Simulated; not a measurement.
WS2: single-point calculation

The run: single-point calculation of WS2 (P-6m2, 3 atoms in the cell). Method and program: DFT, PBE, dispersion d3bj, plane waves, PAW, spin-polarised.

The structure derives from a Materials Project entry. Figures and captions count atoms from 1; the log counts them from 0 in places.

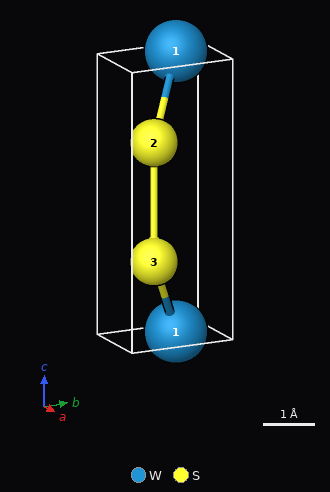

The structure as given in the input (ball-and-stick view of the cell of the calculation, seen slightly off an axis; atoms are numbered from 1 in the order of the input).

Input file
```yaml
crystal:
  lattice:
    - [2.7666548911, 0.0, 0.0]
    - [-1.3833274456, 2.3959934192, 0.0]
    - [0.0, 0.0, 5.5782475819]
  atoms:
    - { symbol: W, position: [0.3333333333, 0.6666666667, 0.0], spin: 2.0 }
    - { symbol: S, position: [0.6666666667, 0.3333333333, 0.7120117128], spin: 3.0 }
    - { symbol: S, position: [0.6666666667, 0.3333333333, 0.2879882872], spin: 2.0 }
basis:
  ecutwfc: 420
kpoints:
  mp_grid: { grid: [18, 18, 8] }
hamiltonian:
  xc: pbe
  dispersion: d3bj
scf:
  occupations: { method: gaussian, width: 0.1 }
output:
  forces: true
  eigenvalues: true
  stress: true
magnetization:
  spin_polarized: true
```

Run on 1 thread of Intel Xeon (Granite Rapids), 32 GiB of memory available, shared host.

Launched with:
```bash
dft run input.yaml --threads 1 --pin off --max-ram 2560MiB --backend cpu --events-out ev --progress --plain --runs-dir out
```

Log
```
Warning: where an SCF of this run starts from atoms to list the orders of its open shells, S (site 1, from 0) starts with 2.00 μB on its 3p shell, in the place of the 3.00 μB that the deck gives it: its open shells can hold no more by Hund's first rule. To start from spheres of the given moment, type scf.initial_density.shell_occupations: []
Engine: dft, x86_64-unknown-linux-gnu
Pseudopotentials: kind: paw
Pseudopotential: W, paw, valence charge 14, recommended cutoff 420 eV (normal), W.paw
Pseudopotential: S, paw, valence charge 6, recommended cutoff 420 eV (normal), S.paw
Functional definition: PBE
  parameter kappa = 0.804
  parameter beta = 0.06672455060314922
  exchange = pbe_x(kappa = kappa, mu = beta*pi^2/3)
  correlation = pbe_c(beta = beta)
Crystal: 3 atoms, lattice volume = 36.978 Å³
Basis set: ecut = 420 eV, 739 PW (Γ), exchange–correlation on 40×40×80 points (8 copies of the dense FFT grid, shifted against one another)
Bands: 21, of which v1, the nominal top of the filled ones, is band 13 counted from 1 (12 counted from 0)
Symmetry: 6 space group operations
Space group: P3m1 (ITA 156), of the structure as read, at distance tolerance 3.3e-5 Å
Magnetic group: BNS 156.49 (UNI 1279), of the structure as read, at distance tolerance 3.3e-5 Å
k-points: 266 of 2592 (time reversal used)
Non-local potential: W, projectors of the file, l = 0: 3, l = 1: 2, l = 2: 2, l = 3: 1
Non-local potential: S, projectors of the file, l = 0: 2, l = 1: 2, l = 2: 2
PAW form: soft (Blöchl's): semilocal exchange-correlation on the pseudo side does not see the compensation charge
PAW one-centre angular grid: W, 590 points (default); XC on 64 Gauss nodes
PAW one-centre angular grid: S, 110 points (default); XC on 64 Gauss nodes
Initial density: superposition of atomic densities (chi_scale 0.1, normalization cell)
Starting moments: Σ|m| = 7 μB on 3 of 3 sites
Initial wavefunctions: pseudopotential atomic-orbital guess
Functional: x = pbe(κ = 0.804, μ = 0.2195149727645171), c = pbe(β = 0.06672455060314922)
SCF iter   1: F=—  HF=-12187.650261 eV  |F-HF|=—  |Δ(HF+E_count)|=         —  Δρ=9.50e-2 (↑8.93e-2 ↓9.50e-2)  dr2=3.76e0  dr2_m=2.62e0  M=0.302 μB ∫|m|=0.322 μB  β_m=0.30  ethr=3.10e-3  ⟨swp⟩=6.2  Hψ=64088  notcnv=0
Mixer restart at iter 1: flushing history
preconditioner: auto → none  [metal: Δε(μ)=0.004 eV  Ē_g=13.400 eV  σ=0.100 eV  W_gap=0.02  n_scr=4 (ndim 8)  ℏωp=25.9 eV  f_vac=0.000  D(μ)=0.71/eV (n_scr^D=2)  sad-step TF]
SCF iter   2: F=—  HF=-12188.182833 eV  |F-HF|=—  |Δ(HF+E_count)|=   5.33e-1  Δρ=6.87e-2 (↑6.32e-2 ↓6.87e-2)  dr2=2.53e0  dr2_m=1.32e0  M=0.237 μB ∫|m|=0.252 μB  β_m=0.65  ethr=3.10e-3  ⟨swp⟩=1.5  Hψ=16082  notcnv=0  defer=860
SCF iter   3: F=—  HF=-12188.970101 eV  |F-HF|=—  |Δ(HF+E_count)|=   7.87e-1  Δρ=1.59e-2 (↑1.43e-2 ↓1.59e-2)  dr2=1.47e0  dr2_m=3.27e-3  M=-0.008 μB ∫|m|=0.016 μB  β_m=0.47  ethr=3.10e-3  ⟨swp⟩=3.9  Hψ=23303  notcnv=0  defer=1642
SCF iter   4: F=—  HF=-12188.855620 eV  |F-HF|=—  |Δ(HF+E_count)|=   1.14e-1  Δρ=4.73e-3 (↑3.88e-3 ↓4.73e-3)  dr2=5.19e-2  dr2_m=4.79e-4  M=0.009 μB ∫|m|=0.016 μB  β_m=0.68  ethr=3.10e-3  ⟨swp⟩=2.5  Hψ=18294  notcnv=0  defer=1541
SCF iter   5: F=—  HF=-12188.894617 eV  |F-HF|=—  |Δ(HF+E_count)|=   3.90e-2  Δρ=1.53e-3 (↑1.49e-3 ↓1.53e-3)  dr2=6.63e-3  dr2_m=3.71e-5  M=0.003 μB ∫|m|=0.006 μB  β_m=0.64  ethr=2.00e-4  ⟨swp⟩=2.1  Hψ=15394  notcnv=0  defer=1541
SCF iter   6: F=—  HF=-12188.900902 eV  |F-HF|=—  |Δ(HF+E_count)|=   6.29e-3  Δρ=5.34e-4 (↑5.34e-4 ↓5.23e-4)  dr2=9.23e-4  dr2_m=1.35e-5  M=0.000 μB ∫|m|=0.002 μB  β_m=0.81  ethr=2.55e-5  ⟨swp⟩=2.7  Hψ=16277  notcnv=0  defer=1541
SCF iter   7: F=—  HF=-12188.901861 eV  |F-HF|=—  |Δ(HF+E_count)|=   9.59e-4  Δρ=1.51e-4 (↑1.51e-4 ↓1.26e-4)  dr2=7.05e-5  dr2_m=3.47e-7  M=0.000 μB ∫|m|=0.001 μB  β_m=0.79  ethr=3.55e-6  ⟨swp⟩=2.5  Hψ=14794  notcnv=0  defer=1541
SCF iter   8: F=—  HF=-12188.901900 eV  |F-HF|=—  |Δ(HF+E_count)|=   3.92e-5  Δρ=4.31e-5 (↑4.31e-5 ↓4.17e-5)  dr2=1.20e-5  dr2_m=2.80e-8  M=0.000 μB ∫|m|=0.000 μB  β_m=0.58  ethr=2.71e-7  ⟨swp⟩=2.3  Hψ=16220  notcnv=0  defer=1541
SCF iter   9: F=—  HF=-12188.901898 eV  |F-HF|=—  |Δ(HF+E_count)|=   1.83e-6  Δρ=1.38e-5 (↑1.20e-5 ↓1.38e-5)  dr2=1.85e-7  dr2_m=2.56e-8  M=0.000 μB ∫|m|=0.000 μB  β_m=0.60  ethr=4.62e-8  ⟨swp⟩=2.0  Hψ=13631  notcnv=0  defer=1541
SCF iter  10: F=—  HF=-12188.901898 eV  |F-HF|=—  |Δ(HF+E_count)|=   4.26e-9  Δρ=4.19e-6 (↑4.19e-6 ↓2.78e-6)  dr2=7.31e-9  dr2_m=2.88e-9  M=0.000 μB ∫|m|=0.000 μB  β_m=0.73  ethr=7.13e-10  ⟨swp⟩=2.0  Hψ=15305  notcnv=0  defer=1541
SCF iter  11: F=—  HF=-12188.901898 eV  |F-HF|=—  |Δ(HF+E_count)|=   1.21e-8  Δρ=6.55e-7 (↑5.89e-7 ↓6.55e-7)  dr2=1.77e-10  dr2_m=9.22e-11  M=0.000 μB ∫|m|=0.000 μB  β_m=0.77  ethr=2.81e-11  ⟨swp⟩=2.3  Hψ=18232  notcnv=0  defer=1541
SCF iter  12: F=-12188.901898 eV  HF=-12188.901898 eV  |F-HF|=2.56e-10  |Δ(HF+E_count)|=  3.55e-10  Δρ=3.11e-7 (↑2.94e-7 ↓3.11e-7)  dr2=2.86e-10  dr2_m=8.27e-12  M=0.000 μB ∫|m|=0.000 μB  ethr=1.00e-12  ⟨swp⟩=7.7  Hψ=50582  notcnv=0
SCF 1 converged in 12 iterations: F = -12188.901898 eV  dr2 = 2.86e-10
  greatest PAW one-centre occupation: 0.999 electrons in one spin orbital (limit 2), on the W atom at site 0 (counted from 0), in its partial waves of l = 0
```

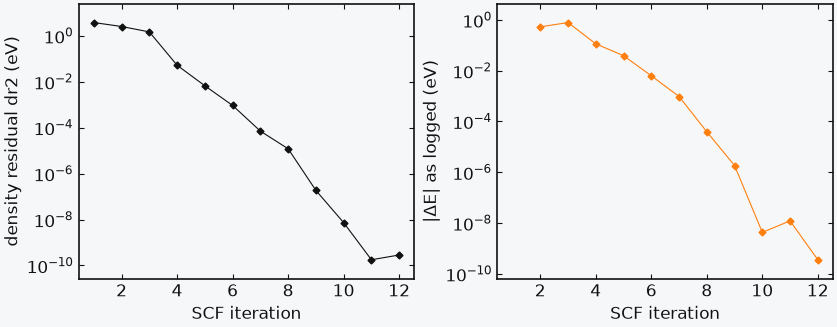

Convergence of the self-consistent field: density residual dr2 and size of the energy change against the SCF iteration. The residual falls almost steadily, with no more than small rises.

```
WARN: the starting moments were not kept: the SCF closed with an absolute magnetisation of 3.0e-6 μB, where they sum to 7 μB in size (3 sites). That is at most 0.1 of that sum. Measured as dr2_m measures the in/out step, that magnetisation stands 1.5e-12 eV from none, at or under the dr2_threshold of 1.0e-7 eV: it is no larger than a step whose dr2_m would equal this threshold. The system may hold no moment; this SCF shows only that its start led to no more than that. To try another start: raise the starting moments (crystal.atoms[].spin, magnetization.per_species, magnetization.initial_magnetization, or on a non-collinear deck that types none of these the spinor_matrix: blocks that start its atoms; where the total moment is fixed, keep their sum and leave initial_magnetization as it is; typed ones take the place of any that the run laid by itself, positive ones on a crystal's lanthanoids without a Hubbard term where scf.initial_density.shell_occupations: [] is typed) or, if the notice of its spin-set hold's release reads "site moments contracting" or "site moments show no strong build", lengthen the hold (scf.mixing.spin_hold: { on: { confirm: 4 } }). Each may lead to a state that holds a moment. A second SCF, from the converged charge density, with the starting moments and any scf.initial_density.shell_occupations laid on it anew, would have followed, and was not run: the deck does not ask for one (magnetization.retry_lost_moments is false, the default). To let it run, set magnetization.retry_lost_moments: true and run the deck again, where that key's refused combinations let it; where memory then withholds it, that run's warning says so.
SCF converged after 12 iterations
Magnetization: 0.0000 μB (13.0000 up, 13.0000 down)
Absolute magnetization: 0.0000 μB (∫|ρ↑−ρ↓|, with the PAW one-centre terms)
Spin contamination: 0.0000 ħ² per cell (⟨S²⟩ above its minimum at these occupations)
Per-site moments (μB) at R_I (Å): [(5.3410711613774e-7, 0.9344928276002268), (2.7503127838855257e-7, 0.9344928276002268), (2.75980172787287e-7, 0.9344928276002268)]
Free energy (F): -12188.901898 eV
Harris-Foulkes:  -12188.901898 eV  (|F-HF|=2.56e-10)
Internal energy: -12188.897385 eV  (E = F + TS)
E sigma→0 (E₀):  -12188.899642 eV
Entropy (-TS):   -0.004513 eV (-1.504 meV/atom)
Fermi energy:    19.153621 eV
--- Per-component energies (eV) ---
  E_band       = -10.419415
  E_kinetic    = 700.477546
  E_local      = -1261.712324  (includes V_loc(G=0)·N_el)
  E_nonlocal   = 60.765386
  E_hartree    = 528.875586
  E_xc         = -473.800875
  E_vxc        = -430.503026  (∫ρ·V_xc dr)
  E_paw        = -9765.229239  (= ΣΔE_a)
  E_vpaw       = -137.197499  (= ΣTr[D̂ρ^β])
  E_aug_tail   = -0.000053  (compensation charges beyond the density's cutoff)
  E_ewald      = -1976.391934
  E_disp       = -1.881478  (pairwise vdW)
  E_smearing   = -0.004513  (= −TS)
  E_closure    = -0.000000  (closes the sum)
  Σ components = -12188.901898   (vs F -12188.901898, Δ=0.00e0)
--- Forces (eV/Å), atoms counted from 1 ---
  atom   1  W      0.00000000     0.00000000    -0.00000014
  atom   2  S      0.00000000    -0.00000000     0.00136898
  atom   3  S      0.00000000    -0.00000000    -0.00137435
  max |Σ_I F_I| component: 5.51e-6 eV/Å
--- Stress (GPa, compression-positive) ---
       89.994109      -0.000000      -0.000000
       -0.000000      89.994109       0.000000
       -0.000000       0.000000      89.968743
  P = ⅓ Tr σ = 89.9857 GPa (899.857 kbar)
--- Band table (eV; the first three rows and the last of 532) ---
  k-point 0 ↑: bands = ["-54.9800", "-19.8529", "-18.8047", "-18.8047", "0.5894", "4.0353", "8.3789", "15.0447", "15.7487", "15.7487", "17.8155", "17.8155", "18.0453", "21.8416", "21.8416", "22.9111", "22.9111", "25.8271", "29.0237", "29.0237", "29.4449"]
  k-point 1 ↑: bands = ["-54.9800", "-19.8531", "-18.8046", "-18.8046", "0.6733", "3.7830", "8.6998", "14.7088", "15.7598", "15.7598", "17.7787", "17.7787", "18.2768", "21.8873", "21.8873", "22.9149", "22.9149", "25.8523", "28.6653", "29.1611", "29.1611"]
  k-point 2 ↑: bands = ["-54.9800", "-19.8534", "-18.8046", "-18.8046", "0.9213", "3.1970", "9.4841", "13.9195", "15.7878", "15.7878", "17.6917", "17.6917", "18.7444", "21.9801", "21.9801", "22.9464", "22.9464", "25.9253", "27.6276", "29.5268", "29.5268"]
  k-point 265 ↓: bands = ["-54.8488", "-19.8055", "-19.7022", "-19.5271", "4.5932", "6.5850", "10.1697", "11.6306", "12.1947", "12.7857", "12.7894", "15.8579", "18.4858", "18.9394", "22.3374", "25.3236", "25.9992", "26.0845", "27.6980", "29.6128", "31.0138"]
```

Key numbers

```json
{"quantity": "outcome", "value": "converged"}
{"quantity": "space group (tolerance 0.01 Å)", "value": "P-6m2 (187)"}
{"quantity": "electrons treated", "value": "26"}
{"quantity": "free energy", "value": "−12188.9019 eV"}
{"quantity": "Fermi energy", "value": "19.154 eV"}
{"quantity": "gap on the k-point mesh", "value": "none (metallic)"}
{"quantity": "net moment of the cell", "value": "0.00 μB"}
{"quantity": "integrated absolute moment", "value": "0.00 μB"}
{"quantity": "pressure", "value": "89.99 GPa"}
{"quantity": "largest force (length of the vector)", "value": "0.001 eV/Å"}
{"quantity": "wall time", "value": "26 s"}
{"quantity": "peak memory", "value": "0.7 GiB"}
```

Notes

Settings chosen away from the usual ones: magnetization set to {"spin_polarized": true}. The program warns: some starting moments were not kept. Spin–orbit coupling is left out, which matters for W. The cell is under a pressure of 90 GPa at this level, so it is not at its equilibrium volume.
